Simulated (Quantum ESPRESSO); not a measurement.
# Counting the atoms in a cell of LaMnO₃

LaMnO₃, cubic, space group Pm3̄m (No. 221), a = 3.854 Å. This is the relaxed structure, by vdW-DF in Quantum ESPRESSO.

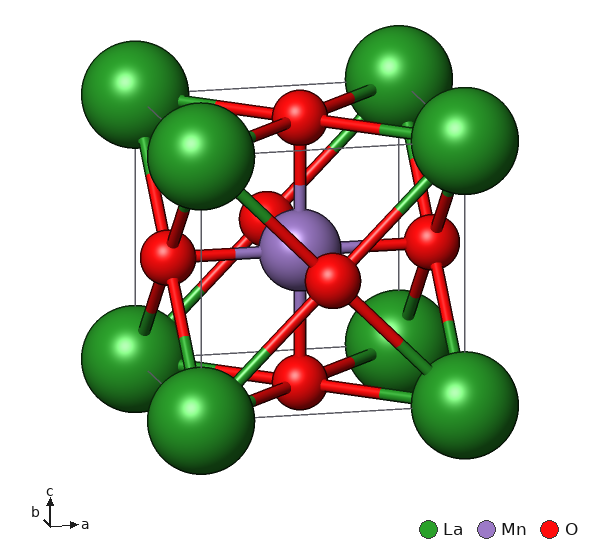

An atom on a face belongs half to this cell, one on an edge a quarter and one at a corner an eighth, since the neighbouring cells share it. That gives:

| element | place | drawn | share of each | atoms |
| --- | --- | --- | --- | --- |
| La | at a corner | 8 | 1/8 | 1 |
| Mn | inside | 1 | 1 | 1 |
| O | on a face | 6 | 1/2 | 3 |

So the cell holds 1 La, 1 Mn and 3 O, which is one formula unit of LaMnO₃.

Its volume is 57.27 Å³ and the atoms in it weigh 241.84 u, so the density is 241.84 × 1.6605 / 57.27 = 7.01 g/cm³.

Measured cost: 3.1 min on 8 MPI ranks of AMD EPYC 7571, shared host (Quantum ESPRESSO's pw.x, cell relaxation, vdW-DF-cx, spin-polarised, LaMnO3, 5 atoms, k-mesh 6×6×6, cutoff 612.3 eV).

[This study's Quantum ESPRESSO runs used version 7.5.]
